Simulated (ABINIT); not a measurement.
# Li3OBr (Pm-3m): G0W0 in ABINIT against the plane-wave cutoff

How does the gap of Li3OBr (Pm-3m) converge in the plane-wave cutoff?

Main program and level: ABINIT 10.8.3; LDA and many-body steps on it, plane waves.

**1. Starting point**

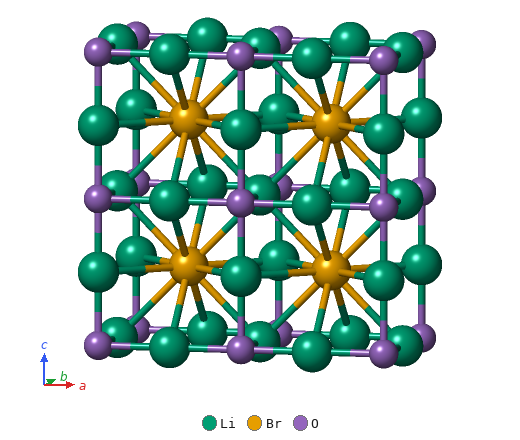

Start, viewed slightly off an axis; lithium teal, bromine orange, oxygen purple. 2×1×2 cells are drawn. Some periodic images of atoms are drawn too.

The cell and positions are those that the Materials Project relaxed with its own functionals (PBE, PBE+U or r2SCAN), kept fixed.

**2. Empty states on the mesh, 2×2×2 mesh, 119 bands**

This step: ABINIT 10.8.3; DFT, LDA, plane waves, norm-conserving pseudopotentials.

The sums over transitions need many empty states on a uniform mesh; this step solves for them.

Contents of run.abi:

```
acell 3*1.0 Angstrom
rprim 
  3.948643000000 0.000000000000 0.000000000000
  0.000000000000 3.948643000000 0.000000000000
  0.000000000000 0.000000000000 3.948643000000
ntypat 3
znucl 3 35 8
natom 5
typat 1 1 1 2 3
xred 
  0.500000000000 0.000000000000 0.000000000000
  0.000000000000 0.000000000000 0.500000000000
  0.000000000000 0.500000000000 0.000000000000
  0.500000000000 0.500000000000 0.500000000000
  0.000000000000 0.000000000000 0.000000000000
pp_dirpath "pseudos"
pseudos "Li.upf, Br.upf, O.upf"
ecut 36
ngkpt 2 2 2
nshiftk 1
shiftk 0 0 0
kptopt 1
chksymbreak 0
irdden 1
istwfk *1
nband 119
prtvol 0
optdriver 6
gwr_task "HDIAGO"
paral_kgb 0
occopt 1
indata_prefix "in"
outdata_prefix "out"
tmpdata_prefix "tmp"
```

Launch:

```bash
OMP_NUM_THREADS=1 mpirun -n 4 abinit run.abi > log
```

Numbers of over 12 decimals in the logs are rounded to 6 here.

Output:

```text
.Version 10.8.3 of ABINIT. v10.8.2 released Aug 2026.

 Symmetries : space group Pm -3 m (#221); Bravais cP (primitive cubic)
[... echo of the input left out ...]
== DATASET  1 ==================================================================
-   mpi_nproc: 4, omp_nthreads: 1 (-1 if OMP is not activated)

--- !DatasetInfo
iteration_state: {dtset: 1, }
dimensions: {natom: 5, nkpt: 4, mband: 119, nsppol: 1, nspinor: 1, nspden: 1, mpw: 4337, }
cutoff_energies: {ecut:  36.0, pawecutdg:  -1.0, }
[...]
Direct band gap semiconductor
 Fundamental gap:     4.253 (eV)
   VBM:     1.879 (eV) at k: [ 5.0000E-01,  5.0000E-01,  0.0000E+00]
   CBM:     6.132 (eV) at k: [ 5.0000E-01,  5.0000E-01,  0.0000E+00]
 Direct gap:         4.253 (eV) at k: [ 5.0000E-01,  5.0000E-01,  0.0000E+00]

== END DATASET(S) ==============================================================
================================================================================

 -outvars: echo values of variables after computation  --------
           etotal      0.0000000000E+00
            nband         119
             nkpt           4
          spgroup         221
 [... the other variables as echoed above ...]

 Calculation completed.
```

It took 1.8 min on 4 MPI ranks of Arm Neoverse N1, shared host; peak memory 4.2 GiB; 7.1 min of CPU time.

Numbers from this step:

- gap: 4.253 eV
- k of the valence top: 0.5, 0.5, 0
- k of the conduction bottom: 0.5, 0.5, 0
- least direct gap: 4.253 eV
- k points computed: 4
- lowest point of the top converged band, above the valence top: 72.5168 eV

On this mesh the gap is 4.253 eV.

The density comes from a self-consistent run that is not shown.

**3. Empty states on the mesh, 2×2×2 mesh, 40 bands**

run.abi, as its differences from that of step 2:

```diff
@@ -17,3 +17,3 @@
 pseudos "Li.upf, Br.upf, O.upf"
-ecut 36
+ecut 22
 ngkpt 2 2 2
@@ -23,10 +23,10 @@
 chksymbreak 0
+iscf -2
 irdden 1
 istwfk *1
-nband 119
+nband 40
+nbdbuf 4
+tolwfr 1e-09
+nstep 60
 prtvol 0
-optdriver 6
-gwr_task "HDIAGO"
-paral_kgb 0
-occopt 1
 indata_prefix "in"
```

Output:

```text
.Version 10.8.3 of ABINIT. v10.8.2 released Aug 2026.

 Symmetries : space group Pm -3 m (#221); Bravais cP (primitive cubic)
[... echo of the input left out ...]
== DATASET  1 ==================================================================
-   mpi_nproc: 4, omp_nthreads: 1 (-1 if OMP is not activated)

--- !DatasetInfo
iteration_state: {dtset: 1, }
dimensions: {natom: 5, nkpt: 4, mband: 40, nsppol: 1, nspinor: 1, nspden: 1, mpw: 2103, }
cutoff_energies: {ecut:  22.0, pawecutdg:  -1.0, }
[...]
0.80880    0.82602    0.82602    0.82602    0.82768    0.82768    0.82768    0.86975
   0.91617    1.09250    1.09250    1.18399    1.18399    1.18399    1.35055    1.35354
 prteigrs : prtvol=0 or 1, do not print more k-points.

== END DATASET(S) ==============================================================
================================================================================

 -outvars: echo values of variables after computation  --------
            nband          40
             nkpt           4
          spgroup         221
 [... the other variables as echoed above ...]

 Calculation completed.
```

Elapsed: 5.1 s, on 4 MPI ranks; peak memory 0.23 GiB; 20 s of CPU time.

Numbers from this step:

| Quantity | Value |
| --- | --- |
| gap | 4.242 eV |
| k of the valence top | 0.5, 0.5, 0 |
| k of the conduction bottom | 0.5, 0.5, 0 |
| least direct gap | 4.242 eV |
| k points computed | 4 |
| lowest point of the top converged band, above the valence top | 26.22 eV |

On this mesh the gap is 4.242 eV.

**4. Empty states on the mesh, 2×2×2 mesh, 40 bands**

run.abi, as its differences from that of step 3:

```diff
@@ -17,3 +17,3 @@
 pseudos "Li.upf, Br.upf, O.upf"
-ecut 22
+ecut 29
 ngkpt 2 2 2
```

Output:

```text
.Version 10.8.3 of ABINIT. v10.8.2 released Aug 2026.

 Symmetries : space group Pm -3 m (#221); Bravais cP (primitive cubic)
[... echo of the input left out ...]
== DATASET  1 ==================================================================
-   mpi_nproc: 4, omp_nthreads: 1 (-1 if OMP is not activated)

--- !DatasetInfo
iteration_state: {dtset: 1, }
dimensions: {natom: 5, nkpt: 4, mband: 40, nsppol: 1, nspinor: 1, nspden: 1, mpw: 3136, }
cutoff_energies: {ecut:  29.0, pawecutdg:  -1.0, }
[...]
0.80581    0.82389    0.82389    0.82389    0.82772    0.82772    0.82772    0.87113
   0.91584    1.09182    1.09182    1.18313    1.18313    1.18313    1.35262    1.35600
 prteigrs : prtvol=0 or 1, do not print more k-points.

== END DATASET(S) ==============================================================
================================================================================

 -outvars: echo values of variables after computation  --------
            nband          40
             nkpt           4
          spgroup         221
 [... the other variables as echoed above ...]

 Calculation completed.
```

It took 6.8 s on 4 MPI ranks; peak memory 0.25 GiB.

Numbers from this step:

| Quantity | Value |
| --- | --- |
| gap | 4.258 eV |
| k of the valence top | 0.5, 0.5, 0 |
| k of the conduction bottom | 0.5, 0.5, 0 |
| least direct gap | 4.258 eV |
| k points computed | 4 |
| lowest point of the top converged band, above the valence top | 26.25 eV |

On this mesh the gap is 4.258 eV.

**5. Empty states on the mesh, 2×2×2 mesh, 40 bands**

run.abi, as its differences from that of step 4:

```diff
@@ -17,3 +17,3 @@
 pseudos "Li.upf, Br.upf, O.upf"
-ecut 29
+ecut 45
 ngkpt 2 2 2
```

Output:

```text
.Version 10.8.3 of ABINIT. v10.8.2 released Aug 2026.

 Symmetries : space group Pm -3 m (#221); Bravais cP (primitive cubic)
[... echo of the input left out ...]
== DATASET  1 ==================================================================
-   mpi_nproc: 4, omp_nthreads: 1 (-1 if OMP is not activated)

--- !DatasetInfo
iteration_state: {dtset: 1, }
dimensions: {natom: 5, nkpt: 4, mband: 40, nsppol: 1, nspinor: 1, nspden: 1, mpw: 6031, }
cutoff_energies: {ecut:  45.0, pawecutdg:  -1.0, }
[...]
0.80542    0.82343    0.82343    0.82343    0.82771    0.82771    0.82771    0.87128
   0.91579    1.09176    1.09176    1.18300    1.18300    1.18300    1.35261    1.35863
 prteigrs : prtvol=0 or 1, do not print more k-points.

== END DATASET(S) ==============================================================
================================================================================

 -outvars: echo values of variables after computation  --------
            nband          40
             nkpt           4
          spgroup         221
 [... the other variables as echoed above ...]

 Calculation completed.
```

Wall time 10 s (4 MPI ranks); peak memory 0.29 GiB; 41 s of CPU time.

This step gave:

```
gap                                                           : 4.252 eV
k of the valence top                                          : 0.5, 0.5, 0
k of the conduction bottom                                    : 0.5, 0.5, 0
least direct gap                                              : 4.252 eV
k points computed                                             : 4
lowest point of the top converged band, above the valence top : 26.24 eV
```

On this mesh the gap is 4.252 eV.

**6. Screening, 2×2×2 mesh, 36 bands, screening to 106.1 eV**

The RPA dielectric matrix is built and inverted for each q.

This step: RPA screening on LDA, plane waves, norm-conserving pseudopotentials.

run.abi, as its differences from that of step 5:

```diff
@@ -17,3 +17,3 @@
 pseudos "Li.upf, Br.upf, O.upf"
-ecut 45
+ecut 22
 ngkpt 2 2 2
@@ -23,10 +23,11 @@
 chksymbreak 0
-iscf -2
-irdden 1
 istwfk *1
-nband 40
-nbdbuf 4
-tolwfr 1e-09
-nstep 60
-prtvol 0
+occopt 1
+irdwfk 1
+optdriver 3
+nband 36
+ecuteps 3.9
+inclvkb 2
+awtr 1
+symchi 1
 indata_prefix "in"
```

Output:

```text
.Version 10.8.3 of ABINIT. v10.8.2 released Aug 2026.

 Symmetries : space group Pm -3 m (#221); Bravais cP (primitive cubic)
[... echo of the input left out ...]
== DATASET  1 ==================================================================
-   mpi_nproc: 4, omp_nthreads: 1 (-1 if OMP is not activated)

--- !DatasetInfo
iteration_state: {dtset: 1, }
dimensions: {natom: 5, nkpt: 4, mband: 36, nsppol: 1, nspinor: 1, nspden: 1, mpw: 2103, }
cutoff_energies: {ecut:  22.0, pawecutdg:  -1.0, }
electrons: {nelect:   2.20000000E+01, charge:   0.00000000E+00, occopt:   1.00000000E+00, tsmear:   1.00000000E-02, }

 SCREENING: Calculation of the susceptibility and dielectric matrices

 Based on a program developped by R.W. Godby, V. Olevano, G. Onida, and L. Reining.
 Incorporated in ABINIT by V. Olevano, G.-M. Rignanese, and M. Torrent.
.Using double precision arithmetic ; gwpc =  8

[... cell and pseudopotentials left out ...]
--------------------------------------------------------------------------------

 ==== K-mesh for the wavefunctions ====
 Number of points in the irreducible wedge :     4
[... list of points left out ...]
 Together with 48 symmetry operations and time-reversal symmetry
 yields     8 points in the full Brillouin Zone.

 ==== Q-mesh for the screening function ====
 Number of points in the irreducible wedge :     4
[... list of points left out ...]
 Together with 48 symmetry operations and time-reversal symmetry
 yields     8 points in the full Brillouin Zone.

 setmesh: FFT mesh size selected  =    24x   24x   24
          total number of points  =        13824

 vcoul_init : cutoff-mode = AUXILIARY_FUNCTION
 q-points for optical limit:   1
     1)      0.000010    0.000020    0.000030

- screening: taking advantage of time-reversal symmetry
- Maximum band index for partially occupied states nbvw = 11
- Remaining bands to be divided among processors   nbcw = 25
- Number of bands treated by each node ~6

 Number of electrons calculated from density =   22.0000; Expected =   22.0000
 average of density, n =  0.052952
 r_s =    1.6520
 omega_plasma =   22.1971 [eV]

 calculating chi0 at frequencies [eV] :
  1    0.000000E+00    0.000000E+00
  2    0.000000E+00    2.219713E+01

--------------------------------------------------------------------------------
  q-point number  1        q = ( 0.000000, 0.000000, 0.000000) [r.l.u.]
--------------------------------------------------------------------------------
[... chi0 elements left out ...]
 For q-point:  0.000010 0.000020 0.000030
  dielectric constant =   4.4957
  dielectric constant without local fields =   5.0396

  Average fulfillment of the sum rule on Im[epsilon] for q-point    1 :     35.53  [%]
[... wings left out ...]
  q-point number  2        q = ( 0.500000, 0.000000, 0.000000) [r.l.u.]
--------------------------------------------------------------------------------
[... chi0 elements left out ...]
  Average fulfillment of the sum rule on Im[epsilon] for q-point    2 :     48.97  [%]

 [... 2 further q-points ...]
```

Run time: 4.7 s. Hardware: 4 MPI ranks; peak memory 0.3 GiB; 18 s of CPU time.

Numbers from this step:

```yaml
eps_infinity_with_local_fields_on_this_mesh_along_the_program_s_q_direction: 4.496
the_same_without_local_fields: 5.040
plasma_frequency: 22.20 eV
plane_waves_in_the_screening_matrix: 171
```

Local fields lower ε∞ by 11 %. On a Γ-centred mesh this coarse the value itself is usually too large, while a short band sum pulls it down.

**7. 22 Ha**

This step: G0W0 on LDA, plane waves, norm-conserving pseudopotentials.

run.abi, as its differences from that of step 6:

```diff
@@ -26,8 +26,17 @@
 irdwfk 1
-optdriver 3
+optdriver 4
 nband 36
+gwcalctyp 0
+ecutsigx 22
+symsigma 1
+nkptgw 2
+kptgw 
+  0.5000000000 0.5000000000 0.0000000000
+  0.0000000000 0.0000000000 0.0000000000
+bdgw 
+  10 13
+  9 14
 ecuteps 3.9
-inclvkb 2
-awtr 1
-symchi 1
+irdscr 1
+ppmodel 1
 indata_prefix "in"
```

Output:

```text
.Version 10.8.3 of ABINIT. v10.8.2 released Aug 2026.

 Symmetries : space group Pm -3 m (#221); Bravais cP (primitive cubic)
[... echo of the input left out ...]
== DATASET  1 ==================================================================
-   mpi_nproc: 4, omp_nthreads: 1 (-1 if OMP is not activated)

--- !DatasetInfo
iteration_state: {dtset: 1, }
dimensions: {natom: 5, nkpt: 4, mband: 36, nsppol: 1, nspinor: 1, nspden: 1, mpw: 2103, }
cutoff_energies: {ecut:  22.0, pawecutdg:  -1.0, }
electrons: {nelect:   2.20000000E+01, charge:   0.00000000E+00, occopt:   1.00000000E+00, tsmear:   1.00000000E-02, }

 SIGMA: Calculation of the GW corrections

 Based on a program developped by R.W. Godby, V. Olevano, G. Onida, and L. Reining.
 Incorporated in ABINIT by V. Olevano, G.-M. Rignanese, and M. Torrent.
.Using double precision arithmetic ; gwpc =  8

[... cell and pseudopotentials left out ...]
--------------------------------------------------------------------------------

 ==== K-mesh for the wavefunctions ====
 Number of points in the irreducible wedge :     4
[... list of points left out ...]
 Together with 48 symmetry operations and time-reversal symmetry
 yields     8 points in the full Brillouin Zone.

 ==== Q-mesh for screening function ====
 Number of points in the irreducible wedge :     4
[... list of points left out ...]
 Together with 48 symmetry operations and time-reversal symmetry
 yields     8 points in the full Brillouin Zone.

 vcoul_init : cutoff-mode = AUXILIARY_FUNCTION
 q-points for optical limit:   1
     1)      0.000010    0.000020    0.000030
 setmesh: FFT mesh size selected  =    32x   32x   32
          total number of points  =        32768

 Number of electrons calculated from density =   22.0000; Expected =   22.0000
 average of density, n =  0.052952
 r_s =    1.6520
 omega_plasma =   22.1971 [eV]

 === KS Band Gaps ===
  >>>> For spin  1
   Minimum direct gap =   4.2424 [eV], located at k-point      :   0.5000  0.5000  0.0000
   Fundamental gap    =   4.2424 [eV], Top of valence bands at :   0.5000  0.5000  0.0000
                                       Bottom of conduction at :   0.5000  0.5000  0.0000
 SIGMA fundamental parameters:
 PLASMON POLE MODEL  1
 number of plane-waves for SigmaX                 2103
 number of plane-waves for SigmaC and W            171
 number of plane-waves for wavefunctions          2103
 number of bands                                    36
 number of independent spin polarizations            1
 number of spinorial components                      1
 number of k-points in IBZ                           4
 number of q-points in IBZ                           4
 number of symmetry operations                      48
 number of k-points in BZ                            8
 number of q-points in BZ                            8
 number of frequencies for dSigma/dE                 9
 frequency step for dSigma/dE [eV]                0.25
 number of omega for Sigma on real axis              0
 max omega for Sigma on real axis  [eV]           0.00
 zcut for avoiding poles [eV]                     0.10

 EPSILON^-1 parameters (SCR file):
 dimension of the eps^-1 matrix on file            171
 dimension of the eps^-1 matrix used               171
 number of plane-waves for wavefunctions          2103
 number of bands                                    36
 number of q-points in IBZ                           4
 number of frequencies                               2
 number of real frequencies                          1
 number of imag frequencies                          1

 matrix elements of self-energy operator (all in [eV])

 Perturbative Calculation

--- !SelfEnergy_ee
iteration_state: {dtset: 1, }
kpoint     : [   0.500,    0.500,    0.000, ]
spin       : 1
KS_gap     :    4.242
QP_gap     :    6.049
Delta_QP_KS:    1.806
data: !SigmaeeData |
     Band     E0 <VxcDFT>   SigX SigC(E0)      Z dSigC/dE  Sig(E)    E-E0       E
       10   1.899 -17.838 -22.704   4.501   0.774  -0.292 -18.120  -0.283   1.617
       11   1.899 -17.838 -22.704   4.501   0.774  -0.292 -18.120  -0.283   1.617
       12   6.142  -8.598  -3.580  -3.205   0.840  -0.190  -7.075   1.523   7.665
       13   7.827 -10.076  -5.067  -3.100   0.835  -0.197  -8.482   1.594   9.421

--- !SelfEnergy_ee
iteration_state: {dtset: 1, }
kpoint     : [   0.000,    0.000,    0.000, ]
spin       : 1
KS_gap     :    4.892
QP_gap     :    6.705
Delta_QP_KS:    1.814
data: !SigmaeeData |
     Band     E0 <VxcDFT>   SigX SigC(E0)      Z dSigC/dE  Sig(E)    E-E0       E
        9   1.451 -16.764 -21.416   4.237   0.780  -0.283 -17.087  -0.323   1.127
       10   1.451 -16.764 -21.416   4.237   0.780  -0.283 -17.087  -0.323   1.127
       11   1.451 -16.764 -21.416   4.237   0.780  -0.283 -17.087  -0.323   1.127
       12   6.342 -10.200  -5.169  -3.242   0.833  -0.201  -8.710   1.490   7.832
       13   8.038  -8.671  -3.722  -3.199   0.838  -0.193  -7.205   1.466   9.504
       14   8.038  -8.671  -3.722  -3.199   0.838  -0.193  -7.205   1.466   9.504

== END DATASET(S) ==============================================================
================================================================================

 -outvars: echo values of variables after computation  --------
           etotal      0.0000000000E+00
            nband          36
             nkpt           4
          spgroup         221
 [... the other variables as echoed above ...]

 Calculation completed.
```

Run time: 4.6 s. Hardware: 4 MPI ranks; peak memory 0.31 GiB; 18 s of CPU time.

This step gave:

* G0W0 gap on the points computed: 6.048 eV
* starting gap on the mesh: 4.242 eV
* k of the valence top: 0.5, 0.5, 0
* k of the conduction bottom: 0.5, 0.5, 0
* Z at the valence top: 0.774
* Z at the conduction bottom: 0.84
* least direct G0W0 gap on the computed points: 6.048 eV

(Part 1 of 2 ends here.)

[Paths, hosts, dates, memory and timing lines, banners, echoed tables and standing remarks are left out of the program output.]

[Logs are printed without paths, hosts, clocks, repeated set-up lines and the standing remarks that a program may print on its own settings, such as how far it seeks lower states.]

[Runs of the session that timed out or met a known fault of the program may be left out.]

[Hosts, paths, dates, database ids (printed as entryN), source tags and the programs' standing remarks are cut or masked in the printed files.]

[G0W0 gaps are taken among the corrected bands and points alone; a level outside them can change the order at an edge.]

[Where the unnamed code stands beside ABINIT at settings called matched, ABINIT's density can come from a denser mesh and the files from another edition; pairs whose starting gaps differed by over 0.03 eV were left out, so agreement reads better than it is.]
